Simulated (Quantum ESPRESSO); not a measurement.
## Bands by layer and vacuum level of bilayer T-HfS2

Wanted: the bands by layer, the work function or ionisation potential, and valence spectra of bilayer T-HfS2.

Method: DFT, PBEsol, plane waves, ultrasoft GBRV pseudopotentials, scalar-relativistic, in the first sound run; inputs show where later runs differ, in Quantum ESPRESSO 7.5.

### Step 1. The starting structure

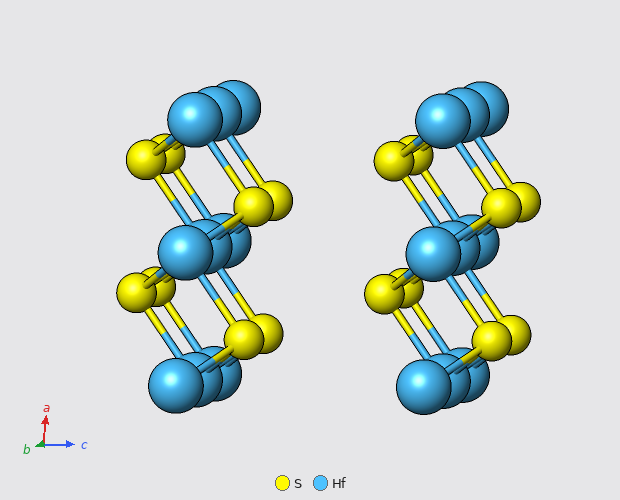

The starting structure, seen from the side, with the c axis across the page (sulfur yellow, hafnium blue). 2×2×1 cells are drawn. Some periodic images of atoms are drawn too.

The cell holds 6 atoms: 4 S and 2 Hf. Cell: a = 3.640 Å, b = 3.640 Å, c = 23.914 Å, α = 90.0°, β = 90.0°, γ = 120.0°. It derives from HfS2. How the cell was made: sheets cut from a layered crystal; 2 sheets. Regions: L1, 1 atom (1 S); L2, 1 atom (1 Hf); L3, 1 atom (1 S); rest, 3 atoms (2 S and 1 Hf). Vacuum lies along c.

Coordinates:

```cif
data_structure
_symmetry_space_group_name_H-M 'P 1'
_symmetry_Int_Tables_number 1
_cell_length_a 3.6397
_cell_length_b 3.6397
_cell_length_c 23.9144
_cell_angle_alpha 90.000
_cell_angle_beta 90.000
_cell_angle_gamma 120.000
_cell_volume 274.35
loop_
_atom_site_label
_atom_site_type_symbol
_atom_site_fract_x
_atom_site_fract_y
_atom_site_fract_z
_atom_site_occupancy
S1 S 0.33333 0.66667 0.68638 1
Hf2 Hf 0.00000 0.00000 0.62661 1
S3 S 0.66667 0.33333 0.56684 1
S4 S 0.33333 0.66667 0.43316 1
Hf5 Hf 0.00000 0.00000 0.37339 1
S6 S 0.66667 0.33333 0.31362 1
```

### Step 2. Relaxing the atoms

Levels and vacuum steps follow bond lengths, so the atoms are relaxed first. A dispersion term is on, which sets the spacing of the sheets.

File relax.in:

```
&control
  calculation = 'relax'
  prefix = 'pes'
  outdir = './tmp'
  pseudo_dir = './pp'
  tprnfor = .true.
  nstep = 45
  forc_conv_thr = 0.00117
/
&system
  ibrav = 0
  nat = 6
  ntyp = 2
  ecutwfc = 40.0
  ecutrho = 200.0
  occupations = 'smearing'
  nbnd = 32
  smearing = 'fd'
  degauss = 0.00147
  vdw_corr = 'dft-d3'
  dftd3_version = 4
/
&electrons
  conv_thr = 3.6e-08
  mixing_beta = 0.3
  electron_maxstep = 120
  mixing_mode = 'local-TF'
/
&ions
/
ATOMIC_SPECIES
S 32.0600 s_pbesol_v1.4.uspp.F.UPF
Hf 178.4900 hf_pbesol_v1.uspp.F.UPF
CELL_PARAMETERS angstrom
 3.639664180 0.000000000 0.000000000
 -1.819832090 3.152041641 0.000000000
 0.000000000 0.000000000 23.914368684
ATOMIC_POSITIONS crystal
S 0.333333333 0.666666667 0.686381016
Hf 0.000000000 0.000000000 0.626609290
S 0.666666667 0.333333333 0.566837563
S 0.333333333 0.666666667 0.433162437
Hf 0.000000000 0.000000000 0.373390710
S 0.666666667 0.333333333 0.313618984
K_POINTS automatic
6 6 1 0 0 0
```

The run is started by

```console
$ OMP_NUM_THREADS=1 mpirun -n 4 pw.x -nk 4 -in relax.in > relax.out
```

Log:

```text
Program PWSCF v.7.5 starts

     This program is part of the open-source Quantum ESPRESSO suite
     for quantum simulation of materials; please cite
         "P. Giannozzi et al., J. Phys.:Condens. Matter 21 395502 (2009);
         "P. Giannozzi et al., J. Phys.:Condens. Matter 29 465901 (2017);
         "P. Giannozzi et al., J. Chem. Phys. 152 154105 (2020);
          URL
     in publications or presentations arising from this work. More details at

     Parallel version (MPI & OpenMP), running on       4 processor cores
     Number of MPI processes:                 4
     Threads/MPI process:                     1

     MPI processes distributed on     1 nodes
     63805 MiB available memory on the printing compute node when the environment starts

     Current dimensions of program PWSCF are:
     Max number of different atomic species (ntypx) = 10
     Max number of k-points (npk) =  40000
     Max angular momentum in pseudopotentials (lmaxx) =  4
     Message from routine setup:
     using ibrav=0 with symmetry is DISCOURAGED, use correct ibrav instead

     K-points division:     npool     =       4
     Subspace diagonalization in iterative solution of the eigenvalue problem:
     a serial algorithm will be used

     G-vector sticks info
     --------------------
     sticks:   dense  smooth     PW     G-vecs:    dense   smooth      PW
     Sum         649     511    163                88511    63151   10449

     Using Slab Decomposition

     bravais-lattice index     =            0
     lattice parameter (alat)  =       6.8780  a.u.
     unit-cell volume          =    1851.4363 (a.u.)^3
     number of atoms/cell      =            6
     number of atomic types    =            2
     number of electrons       =        48.00
     number of Kohn-Sham states=           32
     kinetic-energy cutoff     =      40.0000  Ry
     charge density cutoff     =     200.0000  Ry
     scf convergence threshold =      3.6E-08
     mixing beta               =       0.3000
     number of iterations used =            8  local-TF  mixing
     energy convergence thresh.=      1.0E-04
     force convergence thresh. =      1.2E-03
     Exchange-correlation= SLA  PW   PSX  PSC
                           (   1   4  10   8   0   0   0)
     nstep                     =           45

     celldm(1)=   6.877968  celldm(2)=   0.000000  celldm(3)=   0.000000
     celldm(4)=   0.000000  celldm(5)=   0.000000  celldm(6)=   0.000000

     crystal axes: (cart. coord. in units of alat)
               a(1) = (   1.000000   0.000000   0.000000 )
               a(2) = (  -0.500000   0.866025   0.000000 )
               a(3) = (   0.000000   0.000000   6.570488 )

     reciprocal axes: (cart. coord. in units 2 pi/alat)
               b(1) = (  1.000000  0.577350 -0.000000 )
               b(2) = (  0.000000  1.154701  0.000000 )
               b(3) = (  0.000000 -0.000000  0.152196 )

     PseudoPot. # 1 for S  read from file:
     ./pp/s_pbesol_v1.4.uspp.F.UPF
     Pseudo is Ultrasoft + core correction, Zval =  6.0
     Generated by new atomic code, or converted to UPF format
     Using radial grid of  907 points,  6 beta functions with:
                l(1) =   0
                l(2) =   0
                l(3) =   1
                l(4) =   1
                l(5) =   2
                l(6) =   2
     Q(r) pseudized with  8 coefficients,  rinner =    1.300   1.300   1.300
                                                       1.300   1.300

     PseudoPot. # 2 for Hf read from file:
     ./pp/hf_pbesol_v1.uspp.F.UPF
     Pseudo is Ultrasoft + core correction, Zval = 12.0
     Generated by new atomic code, or converted to UPF format
     Using radial grid of  921 points,  8 beta functions with:
                l(1) =   0
                l(2) =   0
                l(3) =   0
                l(4) =   1
                l(5) =   1
                l(6) =   2
                l(7) =   2
                l(8) =   3
     Q(r) pseudized with  6 coefficients,  rinner =    1.200   1.200   1.200
                                                       1.200   1.200   1.200
                                                       1.200

     atomic species   valence    mass     pseudopotential
     S                 6.00    32.06000     S ( 1.00)
     Hf               12.00   178.49000     Hf( 1.00)

     12 Sym. Ops., with inversion, found

   Cartesian axes

     site n.     atom                  positions (alat units)
         1        S      tau(   1) = (  -0.0000000   0.5773503   4.5098580  )
         2        Hf     tau(   2) = (   0.0000000   0.0000000   4.1171286  )
         3        S      tau(   3) = (   0.5000000   0.2886751   3.7243992  )
         4        S      tau(   4) = (  -0.0000000   0.5773503   2.8460885  )
         5        Hf     tau(   5) = (   0.0000000   0.0000000   2.4533591  )
         6        S      tau(   6) = (   0.5000000   0.2886751   2.0606297  )

     --------------------------------------------
     DFT-D3 Dispersion Correction (3-body terms):
     --------------------------------------------
       Reference C6 values for interpolation:

         atom   Coordination number   C6
         S          0.000           268.01
         S          0.995           261.99
         S          1.990           251.62
         Hf         0.000          2882.48
         Hf         1.925          1560.77
         Hf         3.884           841.95

       Values used:

         atom   Coordination number  R0_AB[au]  C6      C8
         S          3.168            3.128    251.62  12327.26
         Hf         9.093            4.011    841.95 170130.07
         S          3.208            3.128    251.62  12327.25
         S          3.208            3.128    251.62  12327.25
         Hf         9.093            4.011    841.95 170130.07
         S          3.168            3.128    251.62  12327.26

         Molecular C6 ( Ry / a.u.^6 ) =     14721.22

     number of k points=     7  Fermi-Dirac smearing, width (Ry)=  0.0015
                       cart. coord. in units 2pi/alat
        k(    1) = (   0.0000000   0.0000000   0.0000000), wk =   0.0555556
        k(    2) = (   0.0000000   0.1924501   0.0000000), wk =   0.3333333
        k(    3) = (   0.0000000   0.3849002   0.0000000), wk =   0.3333333
        k(    4) = (   0.0000000  -0.5773503   0.0000000), wk =   0.1666667
        k(    5) = (   0.1666667   0.2886751   0.0000000), wk =   0.3333333
        k(    6) = (   0.1666667   0.4811252   0.0000000), wk =   0.6666667
        k(    7) = (   0.3333333   0.5773503   0.0000000), wk =   0.1111111

[...]
the Fermi energy is     0.7926 ev

!    total energy              =    -413.91484094 Ry
[...]
smearing contrib. (-TS)   =      -0.00000000 Ry
     internal energy E=F+TS    =    -413.91484094 Ry

     The total energy is F=E-TS. E is the sum of the following terms:
     one-electron contribution =   -1693.66900630 Ry
     hartree contribution      =     850.32007070 Ry
     xc contribution           =    -184.08176087 Ry
     ewald contribution        =     613.61867413 Ry
     DFT-D3 Dispersion         =      -0.10281860 Ry

     convergence has been achieved in  17 iterations

[...]
Forces acting on atoms (cartesian axes, Ry/au):

[...]
atom    5 type  2   force =     0.00000000    0.00000000    0.00066655
     atom    6 type  1   force =    -0.00000000   -0.00000000   -0.00882211

     Total force =     0.022100     Total SCF correction =     0.000050
     Energy error            =      4.8E-04 Ry
     Gradient error          =      1.3E-02 Ry/Bohr

     number of scf cycles    =  10
     number of bfgs steps    =   9

     energy             old  =    -413.9143647053 Ry
     energy             new  =    -413.9148409361 Ry

     CASE: energy            _new < energy            _old

     new trust radius        =       0.1332854158 bohr
     new conv_thr            =       0.0000000017 Ry

ATOMIC_POSITIONS (crystal)
S                0.3333333330        0.6666666670        0.6776585363
Hf              -0.0000000000       -0.0000000000        0.6192317987
S                0.6666666670        0.3333333330        0.5609010538
S                0.3333333330        0.6666666670        0.4390989462
Hf               0.0000000000        0.0000000000        0.3807682013
S                0.6666666670        0.3333333330        0.3223414637

     XML data file
     NEW-OLD atomic charge density approx. for the potential

     Check: negative core charge=   -0.000017

[...]
per-process dynamical memory:    92.4 Mb

     Self-consistent Calculation

[...]
c_bands:  1 eigenvalues not converged
[...]
total energy              =    -413.91568836 Ry
[...]
iteration #  9     ecut=    40.00 Ry     beta= 0.30
     Davidson diagonalization with overlap
     ethr =  7.90E-07,  avg # of iterations =  1.4

[...]
total cpu time spent up to now is      344.2 secs

     total energy              =    -413.91569286 Ry
     estimated scf accuracy    <       0.00007202 Ry

     iteration # 10     ecut=    40.00 Ry     beta= 0.30
     Davidson diagonalization with overlap
     ethr =  1.50E-07,  avg # of iterations =  5.4

     negative rho (up, down):  2.246E-01 0.000E+00

     total cpu time spent up to now is      346.6 secs

     total energy              =    -413.91570348 Ry
     estimated scf accuracy    <       0.00012347 Ry

     iteration # 11     ecut=    40.00 Ry     beta= 0.30
     Davidson diagonalization with overlap
     ethr =  1.50E-07,  avg # of iterations =  1.6

     negative rho (up, down):  2.242E-01 0.000E+00

     total cpu time spent up to now is      348.6 secs

     total energy              =    -413.91569950 Ry
     estimated scf accuracy    <       0.00003533 Ry

     iteration # 12     ecut=    40.00 Ry     beta= 0.30
     Davidson diagonalization with overlap
     ethr =  7.36E-08,  avg # of iterations =  2.3

     negative rho (up, down):  2.241E-01 0.000E+00

     total cpu time spent up to now is      350.7 secs

     total energy              =    -413.91570261 Ry
     estimated scf accuracy    <       0.00000281 Ry

     iteration # 13     ecut=    40.00 Ry     beta= 0.30
     Davidson diagonalization with overlap
     ethr =  5.86E-09,  avg # of iterations =  3.6

     negative rho (up, down):  2.241E-01 0.000E+00

     total cpu time spent up to now is      352.9 secs

     total energy              =    -413.91570330 Ry
     estimated scf accuracy    <       0.00000057 Ry

     iteration # 14     ecut=    40.00 Ry     beta= 0.30
     Davidson diagonalization with overlap
     ethr =  1.18E-09,  avg # of iterations =  2.3

     negative rho (up, down):  2.241E-01 0.000E+00

     total cpu time spent up to now is      354.9 secs

     total energy              =    -413.91570343 Ry
     estimated scf accuracy    <       0.00000007 Ry

     iteration # 15     ecut=    40.00 Ry     beta= 0.30
     Davidson diagonalization with overlap
     ethr =  1.37E-10,  avg # of iterations =  3.3

     negative rho (up, down):  2.241E-01 0.000E+00

     total cpu time spent up to now is      357.1 secs

     total energy              =    -413.91570343 Ry
     estimated scf accuracy    <       0.00000007 Ry

     iteration # 16     ecut=    40.00 Ry     beta= 0.30
     Davidson diagonalization with overlap
     ethr =  1.37E-10,  avg # of iterations =  2.0

     negative rho (up, down):  2.241E-01 0.000E+00

     total cpu time spent up to now is      358.6 secs

     End of self-consistent calculation

          k = 0.0000 0.0000 0.0000 (  7783 PWs)   bands (ev):

[...]
k = 0.0000 0.1925 0.0000 (  7868 PWs)   bands (ev):

[...]
k = 0.0000 0.3849 0.0000 (  7928 PWs)   bands (ev):

[...]
k = 0.0000-0.5774 0.0000 (  7946 PWs)   bands (ev):

[...]
k = 0.1667 0.2887 0.0000 (  7907 PWs)   bands (ev):

[...]
k = 0.1667 0.4811 0.0000 (  7936 PWs)   bands (ev):

   -61.6053 -61.6053 -30.3622 -30.3621 -30.2709 -30.2708 -30.2597 -30.2597
   -11.5037 -11.4305 -11.2198 -11.1608  -4.2564  -4.1804  -3.3737  -3.1186
    -2.4157  -2.3753  -2.1080  -1.9550  -1.8066  -1.6603  -1.1015  -0.8519
     2.3077   2.4236   3.6689   3.7726   4.1774   4.2137   5.7384   5.8231

          k = 0.3333 0.5774 0.0000 (  7875 PWs)   bands (ev):

   -61.6045 -61.6045 -30.3264 -30.3264 -30.3262 -30.3262 -30.2656 -30.2655
   -11.2544 -11.2544 -11.2046 -11.2046  -3.7815  -3.5873  -3.4769  -3.4769
    -3.3064  -3.3064  -1.7483  -1.7483  -1.7408  -1.5262  -1.5262  -1.4097
     2.7458   2.8850   3.7799   3.7799   3.9535   3.9535   6.0937   6.0937

     the Fermi energy is     0.8134 ev

!    total energy              =    -413.91570343 Ry
     estimated scf accuracy    <          1.1E-09 Ry
     smearing contrib. (-TS)   =      -0.00000000 Ry
     internal energy E=F+TS    =    -413.91570343 Ry

     The total energy is F=E-TS. E is the sum of the following terms:
     one-electron contribution =   -1741.18556309 Ry
     hartree contribution      =     874.08244071 Ry
     xc contribution           =    -184.09433113 Ry
     ewald contribution        =     637.38602104 Ry
     DFT-D3 Dispersion         =      -0.10427096 Ry

     convergence has been achieved in  16 iterations

     negative rho (up, down):  2.241E-01 0.000E+00

     Forces acting on atoms (cartesian axes, Ry/au):

     atom    1 type  1   force =    -0.00000000   -0.00000000    0.01006924
     atom    2 type  2   force =    -0.00000000    0.00000000   -0.00098391
     atom    3 type  1   force =     0.00000000    0.00000000   -0.01284888
     atom    4 type  1   force =     0.00000000    0.00000000    0.01284888
     atom    5 type  2   force =     0.00000000    0.00000000    0.00098391
     atom    6 type  1   force =     0.00000000    0.00000000   -0.01006924

     Total force =     0.023128     Total SCF correction =     0.000118
     Energy error            =      8.6E-04 Ry
     Gradient error          =      1.3E-02 Ry/Bohr

     number of scf cycles    =  11
     number of bfgs steps    =  10

     energy             old  =    -413.9148409361 Ry
     energy             new  =    -413.9157034306 Ry

     CASE: energy            _new < energy            _old

     new trust radius        =       0.1999281238 bohr
     new conv_thr            =       0.0000000031 Ry

ATOMIC_POSITIONS (crystal)
S                0.3333333330
```

Elapsed: 8.5 min, on 4 MPI ranks of Arm Neoverse V1, shared host; 34 min of CPU time.

Relaxation path:

```
step  energy less that of the first step (eV)  largest force (eV/Å)
   1                                   0.0000                0.1216
   2                                  -0.0007                0.1046
   3                                  -0.0013                0.0866
   4                                  -0.0022                0.0626
   5                                  -0.0031                0.0651
   6                                  -0.0043                0.1067
   7                                  -0.0058                0.1576
   8                                  -0.0080                0.2164
   9                                  -0.0115                0.2801
  10                                  -0.0180                0.3312
  11                                  -0.0297                0.3304
  12                                  -0.0374                0.2433
  13                                  -0.0453                0.1635
  14                                  -0.0494                0.0159
  15                                  -0.0494                0.0019
```

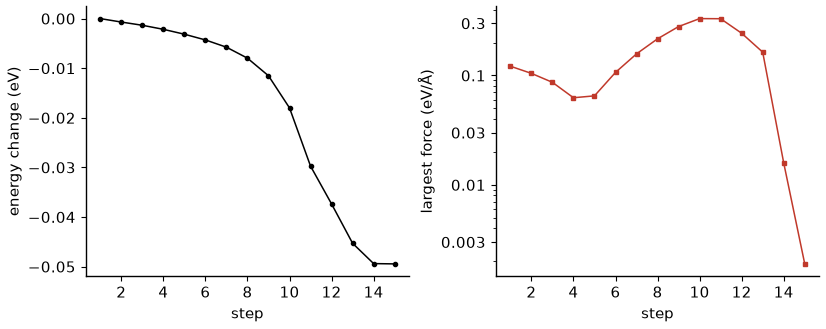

Energy and largest force along the relaxation.

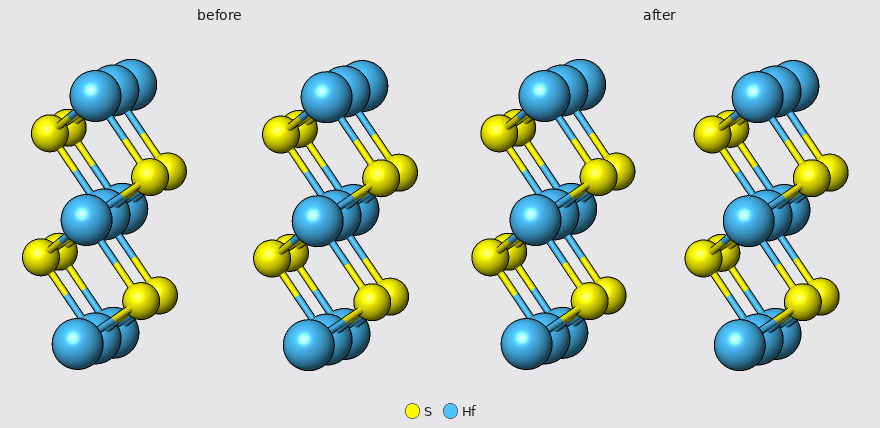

Before and after, at one scale.

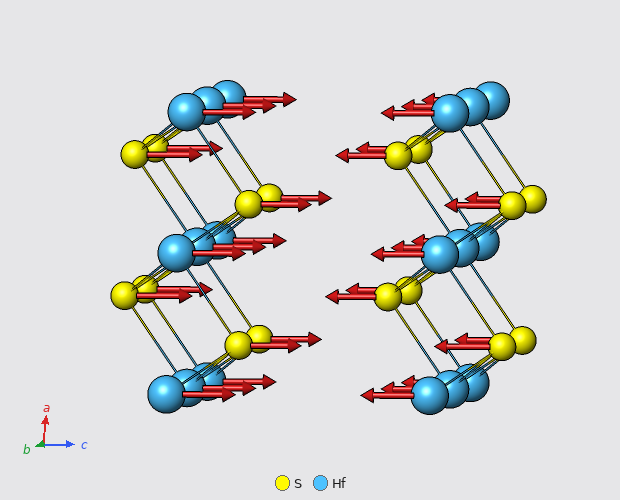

Displacements in the relaxation, exaggerated; the longest in the cell stands for 0.25 Å. 2×2×1 cells are drawn. Some periodic images of atoms are drawn too.

The atoms that moved most (Å):

```
atom     dx     dy      dz  length
  S1  0.000  0.000  -0.246   0.246
  S6  0.000  0.000   0.246   0.246
 Hf5  0.000  0.000   0.235   0.235
 Hf2  0.000  0.000  -0.235   0.235
  S4  0.000  0.000   0.224   0.224
  S3  0.000  0.000  -0.224   0.224
```

Final coordinates:

```xyz
6
Lattice="3.6397 0.0000 0.0000 -1.8198 3.1520 0.0000 0.0000 0.0000 23.9144" Properties=species:S:1:pos:R:3
S     0.0000    2.1014   16.1686
Hf    0.0000    0.0000   14.7504
S     1.8198    1.0507   13.3319
S     0.0000    2.1014   10.5824
Hf    0.0000    0.0000    9.1639
S     1.8198    1.0507    7.7458
```

A gap read on the k-mesh alone can miss the band edges.

Numbers from this step:

```yaml
free_energy: -5631.6297 eV
fermi_energy: 0.6415 eV
gap_on_the_k_mesh: 1.243 eV
```

The relaxation ends 8.2 meV an atom lower, with a largest force of 0.0019 eV/Å.

(Part 1 of 5 ends here.)

[Logs are printed without paths, hosts, clocks, repeated set-up lines and the standing remarks that a program may print on its own settings, such as how far it seeks lower states.]

[Hosts, paths, dates, database ids (printed as entryN), source tags and the programs' standing remarks are cut or masked in the printed files.]

[Maps of the electrostatic potential energy from the unnamed code leave out the sawtooth potential of an applied field or a dipole correction, so their vacuum need not be flat; work functions include it.]
